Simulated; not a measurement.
## Geometry relaxation, with input and output: Pb$_{2}$ClO$_{2}$ (part 1 of 2)

System: Pb$_{2}$ClO$_{2}$ (I4/mmm, 5 atoms in the cell).
Method: DFT r2SCAN, scalar-relativistic, plane waves, PAW, no spin polarisation.

The structure derives from an entry of the Crystallography Open Database.

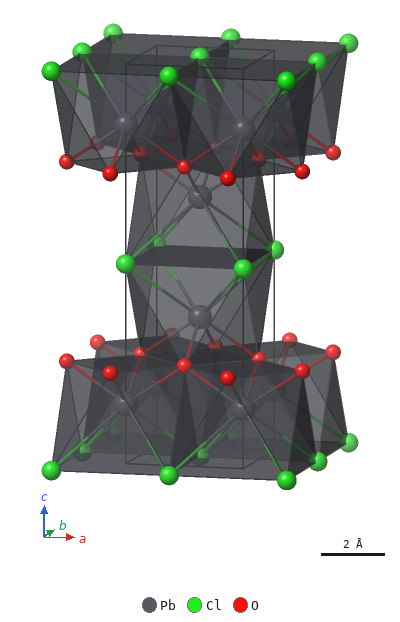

**Figure 1.** The input geometry (polyhedral view of the cell 2 times as large as that of the calculation, set on its symmetry axes, seen slightly off an axis; polyhedra are completed across the faces of the cell). An atom can appear more than once, as a periodic image.

Input:
```yaml
crystal:
  lattice:
    - [-1.955, 1.955, 6.5]
    - [1.955, -1.955, 6.5]
    - [1.955, 1.955, -6.5]
  atoms:
    - { symbol: Pb, position: [0.15, 0.15, 0.0] }
    - { symbol: Pb, position: [0.85, 0.85, 0.0] }
    - { symbol: Cl, position: [0.5, 0.5, 0.0] }
    - { symbol: O, position: [0.75, 0.25, 0.5] }
    - { symbol: O, position: [0.25, 0.75, 0.5] }
basis:
  ecutwfc: 500
kpoints:
  mp_grid: { grid: [8, 8, 8] }
hamiltonian:
  xc: r2scan
scf:
  occupations: { method: gaussian, width: 0.1 }
output:
  forces: true
  stress: true
  eigenvalues: true
relax:
  adjacent_minimum: "off"
  f_tol: 0.05
  max_steps: 80
  cell: { stress_tol: 0.5 }
```

Hardware: 1 thread of Oxide Virtual Turin-like (Zen 5), 32 GiB of memory available, shared host.

Launch command:
```bash
dft run input.yaml --threads 1 --pin off --max-ram 2560MiB --backend cpu --events-out ev --progress --plain --runs-dir out
```

Output:
```
basis.fft_grid_basis auto: the FFT boxes are laid along the combinations [[1, 0, 1], [0, 1, 1], [0, 0, 1]] of the cell's own vectors, 3.910, 3.910 and 7.064 Å long. The dense box has 30×30×54 points. Along the cell's own vectors, as sized, it would have 54×54×54, 3.24 times as many. Of the 16 symmetry operations that the crystal satisfies within crystal.symmetry.tolerance (time reversal apart; of a slab, those that keep its plane) the dense box along the cell's own vectors carries 16, and the one as laid loses 12 of those. basis.fft_grid_basis: typed keeps the cell's own vectors: state it where this run's energies or levels are differenced outside the engine with another run's, or held beside a run that keeps those vectors.
Engine: dft, x86_64-unknown-linux-gnu
Pseudopotentials: kind: paw
Pseudopotential: Pb, paw, valence charge 14, recommended cutoff 500 eV (meta_gga), Pb.paw
Pseudopotential: Cl, paw, valence charge 7, recommended cutoff 500 eV (meta_gga), Cl.paw
Pseudopotential: O, paw, valence charge 6, recommended cutoff 500 eV (meta_gga), O.paw
Functional definition: r2SCAN
  parameter k0 = 0.174
  parameter k1 = 0.065
  parameter a1 = 4.9479
  exchange = r2scan_x(k0 = k0, k1 = k1, a1 = a1)
  correlation = r2scan_c
Crystal: 5 atoms, lattice volume = 99.373 Å³
Basis set: ecut = 500 eV, 2495 PW (Γ), FFT grids on a1+a3, a2+a3, a3, exchange–correlation on 120×120×216 points (64 copies of the dense FFT grid, shifted against one another)
Bands: 29, of which v1, the nominal top of the filled ones, is band 24 counted from 1 (23 counted from 0)
Symmetry: 16 space group operations
Space group: I4/mmm (ITA 139), of the structure as read, at distance tolerance 4.6e-5 Å
k-points: 59 of 512
Non-local potential: Pb, projectors of the file, l = 0: 2, l = 1: 2, l = 2: 2, l = 3: 2
Non-local potential: Cl, projectors of the file, l = 0: 2, l = 1: 2, l = 2: 2
Non-local potential: O, projectors of the file, l = 0: 2, l = 1: 2, l = 2: 1
PAW form: soft (Blöchl's): semilocal exchange-correlation on the pseudo side does not see the compensation charge
PAW frozen core: Pb, regenerated for the run's functional (the file was generated under x = pbe(κ = 0.804, μ = 0.2195149727645171), c = pbe(β = 0.06672455060314922))
PAW frozen core: Cl, regenerated for the run's functional (the file was generated under x = pbe(κ = 0.804, μ = 0.2195149727645171), c = pbe(β = 0.06672455060314922))
PAW frozen core: O, regenerated for the run's functional (the file was generated under x = pbe(κ = 0.804, μ = 0.2195149727645171), c = pbe(β = 0.06672455060314922))
PAW one-centre angular grid: Pb, 590 points (default); XC on 160 Gauss nodes
PAW one-centre angular grid: Cl, 302 points (default); XC on 160 Gauss nodes
PAW one-centre angular grid: O, 302 points (default); XC on 160 Gauss nodes
Initial density: superposition of atomic densities (neutral atoms: chi_scale 0, normalization atom), corrected by the library's trained network
Initial wavefunctions: pseudopotential atomic-orbital guess
Functional: x = r2scan, c = r2scan; τ floored in thin density (d = 2e-4 eV/Å³)
SCF iter   1: F=—  HF=-26062.911036 eV  |F-HF|=—  |Δ(HF+E_count)|=         —  Δρ=9.12e-3  dr2=9.73e-2  dr2_τ=9.08e-2  ethr=1.77e-3  ⟨swp⟩=6.8  Hψ=7681  notcnv=0
preconditioner: auto → Kerker (q_TF=auto, 2.408 Å⁻¹)  [metal: Δε(μ)=0.045 eV  Ē_g=15.824 eV  σ=0.100 eV  W_gap=0.24  n_scr=24 (ndim 8)  ℏωp=25.5 eV  f_vac=0.008  D(μ)=2.53/eV (n_scr^D=12)]
SCF iter   2: F=—  HF=-26062.951764 eV  |F-HF|=—  |Δ(HF+E_count)|=   4.07e-2  Δρ=4.92e-3  dr2=1.77e-2  dr2_τ=1.63e-3  ethr=2.07e-4  ⟨swp⟩=2.4  Hψ=3363  notcnv=0  defer=59
SCF iter   3: F=—  HF=-26062.949337 eV  |F-HF|=—  |Δ(HF+E_count)|=   2.43e-3  Δρ=1.41e-3  dr2=2.77e-3  dr2_τ=1.60e-4  ethr=3.78e-5  ⟨swp⟩=1.2  Hψ=1931  notcnv=0  defer=59
SCF iter   4: F=—  HF=-26062.949155 eV  |F-HF|=—  |Δ(HF+E_count)|=   1.82e-4  Δρ=4.48e-4  dr2=3.39e-4  dr2_τ=1.56e-5  ethr=5.90e-6  ⟨swp⟩=2.6  Hψ=2204  notcnv=0  defer=59
SCF iter   5: F=—  HF=-26062.949177 eV  |F-HF|=—  |Δ(HF+E_count)|=   2.18e-5  Δρ=1.97e-4  dr2=1.36e-4  dr2_τ=3.43e-6  ethr=7.22e-7  ⟨swp⟩=2.2  Hψ=2436  notcnv=0  defer=59
SCF iter   6: F=—  HF=-26062.949161 eV  |F-HF|=—  |Δ(HF+E_count)|=   1.62e-5  Δρ=9.92e-5  dr2=1.60e-5  dr2_τ=5.39e-7  ethr=2.88e-7  ⟨swp⟩=2.1  Hψ=2188  notcnv=0  defer=59
SCF iter   7: F=—  HF=-26062.949161 eV  |F-HF|=—  |Δ(HF+E_count)|=   3.17e-8  Δρ=3.33e-5  dr2=2.13e-6  dr2_τ=1.09e-7  ethr=3.40e-8  ⟨swp⟩=2.2  Hψ=2934  notcnv=0  defer=59
SCF iter   8: F=—  HF=-26062.949161 eV  |F-HF|=—  |Δ(HF+E_count)|=   1.24e-7  Δρ=1.18e-5  dr2=1.29e-7  dr2_τ=5.26e-9  ethr=4.53e-9  ⟨swp⟩=2.7  Hψ=2830  notcnv=0  defer=59
SCF iter   9: F=-26062.949161 eV  HF=-26062.949161 eV  |F-HF|=6.98e-10  |Δ(HF+E_count)|=   1.77e-8  Δρ=3.44e-6  dr2=1.03e-8  dr2_τ=7.41e-10  ethr=2.13e-10  ⟨swp⟩=10.1  Hψ=7613  notcnv=0
SCF 1 converged in 9 iterations: F = -26062.949161 eV  dr2 = 1.03e-8
  greatest PAW one-centre occupation: 0.982 electrons in one spin orbital (limit 2), on the Pb atom at site 1 (counted from 0), in its partial waves of l = 2
relax step   1: F+E_penalty+E_count = -26062.94916067 eV  Δ(F+E_penalty+E_count) = +0.000e0 eV  max|allowed force component| = 1.185e0 eV/Å  Δτ_max = 0.0000 Å  P = -2.246 GPa  Ω = 99.373 Å³  (9 SCF iters, dr2 threshold 1.00e-7 eV, accepted)
Crystal: 5 atoms, lattice volume = 100.852 Å³
Basis set: ecut = 500 eV, 2559 PW (Γ), FFT grids on a1+a3, a2+a3, a3, exchange–correlation on 120×120×216 points (64 copies of the dense FFT grid, shifted against one another)
Initial density: handed on by an earlier stage of this run
Initial wavefunctions: those handed on with the density
iter 1 solved again at ethr=4.98e-4 eV; its pass at ethr=3.10e-3 eV (dr2=2.34e-1 eV) is discarded
SCF iter   1: F=—  HF=-26062.046901 eV  |F-HF|=—  |Δ(HF+E_count)|=         —  Δρ=1.64e-2  dr2=2.39e-1  dr2_τ=1.38e0  ethr=4.98e-4  ⟨swp⟩=1.0  Hψ=11453  notcnv=0
preconditioner: auto → Kerker (q_TF=auto, 2.402 Å⁻¹)  [metal: Δε(μ)=0.045 eV  Ē_g=16.096 eV  σ=0.100 eV  W_gap=0.25  n_scr=24 (ndim 8)  ℏωp=25.3 eV  f_vac=0.004  D(μ)=3.56/eV (n_scr^D=32)]
SCF iter   2: F=—  HF=-26062.895685 eV  |F-HF|=—  |Δ(HF+E_count)|=   8.49e-1  Δρ=6.59e-3  dr2=6.33e-2  dr2_τ=2.31e-3  ethr=4.98e-4  ⟨swp⟩=2.9  Hψ=3507  notcnv=0
SCF iter   3: F=—  HF=-26062.892195 eV  |F-HF|=—  |Δ(HF+E_count)|=   3.49e-3  Δρ=3.87e-3  dr2=2.98e-2  dr2_τ=5.39e-4  ethr=1.35e-4  ⟨swp⟩=1.0  Hψ=2095  notcnv=0
SCF iter   4: F=—  HF=-26062.890590 eV  |F-HF|=—  |Δ(HF+E_count)|=   1.60e-3  Δρ=2.30e-3  dr2=1.11e-2  dr2_τ=7.40e-4  ethr=6.35e-5  ⟨swp⟩=2.9  Hψ=3133  notcnv=0
SCF iter   5: F=—  HF=-26062.889305 eV  |F-HF|=—  |Δ(HF+E_count)|=   1.28e-3  Δρ=8.08e-4  dr2=1.81e-3  dr2_τ=1.67e-5  ethr=2.36e-5  ⟨swp⟩=1.9  Hψ=1923  notcnv=0  defer=1
SCF iter   6: F=—  HF=-26062.889023 eV  |F-HF|=—  |Δ(HF+E_count)|=   2.83e-4  Δρ=2.90e-4  dr2=1.79e-4  dr2_τ=4.74e-6  ethr=3.86e-6  ⟨swp⟩=2.2  Hψ=2833  notcnv=0  defer=1
SCF iter   7: F=—  HF=-26062.889020 eV  |F-HF|=—  |Δ(HF+E_count)|=   2.37e-6  Δρ=9.60e-5  dr2=2.94e-5  dr2_τ=3.93e-7  ethr=3.81e-7  ⟨swp⟩=1.8  Hψ=1971  notcnv=0  defer=3
SCF iter   8: F=—  HF=-26062.889018 eV  |F-HF|=—  |Δ(HF+E_count)|=   2.62e-6  Δρ=3.60e-5  dr2=3.58e-6  dr2_τ=6.02e-8  ethr=6.26e-8  ⟨swp⟩=2.0  Hψ=2314  notcnv=0  defer=3
SCF iter   9: F=-26062.889018 eV  HF=-26062.889018 eV  |F-HF|=1.19e-7  |Δ(HF+E_count)|=   2.35e-7  Δρ=1.49e-5  dr2=4.62e-7  dr2_τ=1.93e-8  ethr=1.06e-9  ⟨swp⟩=9.2  Hψ=9537  notcnv=0
SCF 2 converged in 9 iterations: F = -26062.889018 eV  dr2 = 4.62e-7
  greatest PAW one-centre occupation: 0.983 electrons in one spin orbital (limit 2), on the Pb atom at site 1 (counted from 0), in its partial waves of l = 2
relax step   2: F+E_penalty+E_count = -26062.88901777 eV  Δ(F+E_penalty+E_count) = +6.014e-2 eV  max|allowed force component| = 1.529e0 eV/Å  Δτ_max = 0.1625 Å  P = +2.273 GPa  Ω = 100.852 Å³  energy of the carried Pulay correction = -2.962e-4 eV  (9 SCF iters, dr2 threshold 5.00e-7 eV, rejected (line search))
Crystal: 5 atoms, lattice volume = 99.471 Å³
Basis set: ecut = 500 eV, 2527 PW (Γ), FFT grids on a1+a3, a2+a3, a3, exchange–correlation on 120×120×216 points (64 copies of the dense FFT grid, shifted against one another)
iter 1 solved again at ethr=1.42e-4 eV; its pass at ethr=3.10e-3 eV (dr2=6.69e-2 eV) is discarded
SCF iter   1: F=—  HF=-26062.819084 eV  |F-HF|=—  |Δ(HF+E_count)|=         —  Δρ=8.83e-3  dr2=6.75e-2  dr2_τ=5.07e-1  ethr=1.42e-4  ⟨swp⟩=1.0  Hψ=10314  notcnv=0
preconditioner: auto → Kerker (q_TF=auto, 2.408 Å⁻¹)  [metal: Δε(μ)=0.029 eV  Ē_g=15.942 eV  σ=0.100 eV  W_gap=0.16  n_scr=24 (ndim 8)  ℏωp=25.5 eV  f_vac=0.009  D(μ)=2.67/eV (n_scr^D=20)]
SCF iter   2: F=—  HF=-26063.049409 eV  |F-HF|=—  |Δ(HF+E_count)|=   2.30e-1  Δρ=4.43e-3  dr2=1.81e-2  dr2_τ=7.90e-4  ethr=1.42e-4  ⟨swp⟩=2.1  Hψ=3313  notcnv=0
SCF iter   3: F=—  HF=-26063.047970 eV  |F-HF|=—  |Δ(HF+E_count)|=   1.44e-3  Δρ=1.77e-3  dr2=8.21e-3  dr2_τ=3.68e-4  ethr=3.86e-5  ⟨swp⟩=3.0  Hψ=3273  notcnv=0
SCF iter   4: F=—  HF=-26063.047456 eV  |F-HF|=—  |Δ(HF+E_count)|=   5.13e-4  Δρ=1.05e-3  dr2=2.22e-3  dr2_τ=1.14e-4  ethr=1.75e-5  ⟨swp⟩=1.8  Hψ=1785  notcnv=0
SCF iter   5: F=—  HF=-26063.047268 eV  |F-HF|=—  |Δ(HF+E_count)|=   1.89e-4  Δρ=3.03e-4  dr2=3.54e-4  dr2_τ=4.15e-6  ethr=4.73e-6  ⟨swp⟩=2.3  Hψ=2540  notcnv=0
SCF iter   6: F=—  HF=-26063.047227 eV  |F-HF|=—  |Δ(HF+E_count)|=   4.07e-5  Δρ=1.31e-4  dr2=3.50e-5  dr2_τ=7.06e-7  ethr=7.52e-7  ⟨swp⟩=2.5  Hψ=3094  notcnv=0
SCF iter   7: F=—  HF=-26063.047227 eV  |F-HF|=—  |Δ(HF+E_count)|=   4.88e-7  Δρ=4.15e-5  dr2=4.17e-6  dr2_τ=1.45e-7  ethr=7.45e-8  ⟨swp⟩=2.4  Hψ=2652  notcnv=0
SCF iter   8: F=—  HF=-26063.047228 eV  |F-HF|=—  |Δ(HF+E_count)|=   9.29e-7  Δρ=1.54e-5  dr2=5.26e-7  dr2_τ=1.50e-8  ethr=8.86e-9  ⟨swp⟩=2.4  Hψ=2597  notcnv=0
SCF iter   9: F=—  HF=-26063.047228 eV  |F-HF|=—  |Δ(HF+E_count)|=   4.98e-8  Δρ=5.59e-6  dr2=5.32e-8  dr2_τ=1.23e-9  ethr=1.12e-9  ⟨swp⟩=2.0  Hψ=2410  notcnv=0
SCF iter  10: F=-26063.047228 eV  HF=-26063.047228 eV  |F-HF|=6.80e-10  |Δ(HF+E_count)|=   6.76e-9  Δρ=1.53e-6  dr2=2.80e-9  dr2_τ=1.02e-10  ethr=1.06e-11  ⟨swp⟩=4.8  Hψ=8012  notcnv=0
SCF 3 converged in 10 iterations: F = -26063.047228 eV  dr2 = 2.80e-9
relax step   3: F+E_penalty+E_count = -26063.04722756 eV  Δ(F+E_penalty+E_count) = -9.807e-2 eV  max|allowed force component| = 1.665e-2 eV/Å  Δτ_max = 0.0631 Å  P = -0.280 GPa  Ω = 99.471 Å³  energy of the carried Pulay correction = -1.981e-5 eV  (10 SCF iters, accepted)
Initial wavefunctions: pseudopotential atomic-orbital guess (no wavefunctions were taken with the density)
iter 1 solved again at ethr=9.98e-8 eV; its pass at ethr=3.10e-3 eV (dr2=4.69e-5 eV) is discarded
SCF iter   1: F=—  HF=-26063.047185 eV  |F-HF|=—  |Δ(HF+E_count)|=         —  Δρ=7.29e-5  dr2=2.25e-7  dr2_τ=8.37e-7  ethr=9.98e-8  ⟨swp⟩=3.7  Hψ=12920  notcnv=0
preconditioner: auto → Kerker (q_TF=auto, 2.408 Å⁻¹)  [metal: Δε(μ)=0.013 eV  Ē_g=15.927 eV  σ=0.100 eV  W_gap=0.07  n_scr=24 (ndim 8)  ℏωp=25.5 eV  f_vac=0.006  D(μ)=2.72/eV (n_scr^D=20)]
SCF iter   2: F=—  HF=-26063.047208 eV  |F-HF|=—  |Δ(HF+E_count)|=   2.32e-5  Δρ=3.70e-5  dr2=6.11e-8  dr2_τ=4.80e-7  ethr=4.79e-10  ⟨swp⟩=2.2  Hψ=3127  notcnv=0
SCF iter   3: F=—  HF=-26063.047212 eV  |F-HF|=—  |Δ(HF+E_count)|=   3.78e-6  Δρ=4.50e-6  dr2=1.12e-8  dr2_τ=4.21e-9  ethr=1.30e-10  ⟨swp⟩=2.0  Hψ=3105  notcnv=0
SCF iter   4: F=-26063.047212 eV  HF=-26063.047212 eV  |F-HF|=1.06e-10  |Δ(HF+E_count)|=   1.08e-8  Δρ=7.91e-7  dr2=4.58e-10  dr2_τ=6.80e-11  ethr=1.06e-11  ⟨swp⟩=6.7  Hψ=7444  notcnv=0
SCF 4 converged in 4 iterations: F = -26063.047212 eV  dr2 = 4.58e-10
relax step   4: F+E_penalty+E_count = -26063.04721207 eV  Δ(F+E_penalty+E_count) = +1.549e-5 eV  max|allowed force component| = 1.651e-2 eV/Å  Δτ_max = 0.0000 Å  P = -0.279 GPa  Ω = 99.471 Å³  stress off target by 4.89e-1 GPa  SCF on the basis re-selected at this cell (its energy is not comparable with the rows above)  (4 SCF iters)
```
